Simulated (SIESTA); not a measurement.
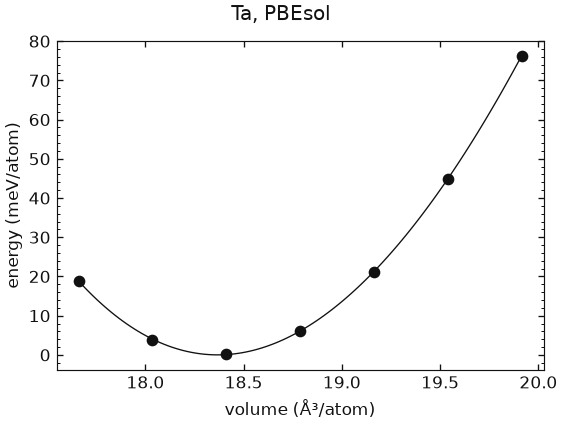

The picture above shows the energy against volume for Ta, space group Fm-3m (No. 225).

Cell as given: a = 2.984 Å, b = 2.984 Å, c = 2.984 Å, α = 60.00°, β = 60.00°, γ = 60.00°; 1 atom.

Computed with SIESTA 5.4.2: DFT in numerical atomic orbitals with pseudopotentials, no spin polarisation; energies at scaled volumes of the given cell, shape and fractions fixed, counted from the fit's minimum, third-order Birch-Murnaghan fit. Level: PBEsol.

- k mesh: 11×11×11
- occupations: Fermi–Dirac
- smearing width: 0.05 eV
- potentials: PseudoDojo 0.4 standard, converted to PSML, two zetas on semicore shells
- program settings: basis DZP, mesh cutoff 800 Ry

Question: How stiff is the solid, and where is its volume at rest?

Answer: A third-order Birch–Murnaghan fit gives V0 = 18.37 Å³/atom, B0 = 210 GPa and B′ = 3.1.

Caveats: mulliken charges of long orbitals; short basis over semicore shells.

Timing: the PBEsol equation of state behind this took 6.6 min of wall time on one thread of Intel Xeon Platinum 8259CL (Skylake/Cascade Lake). The host was shared with other jobs.
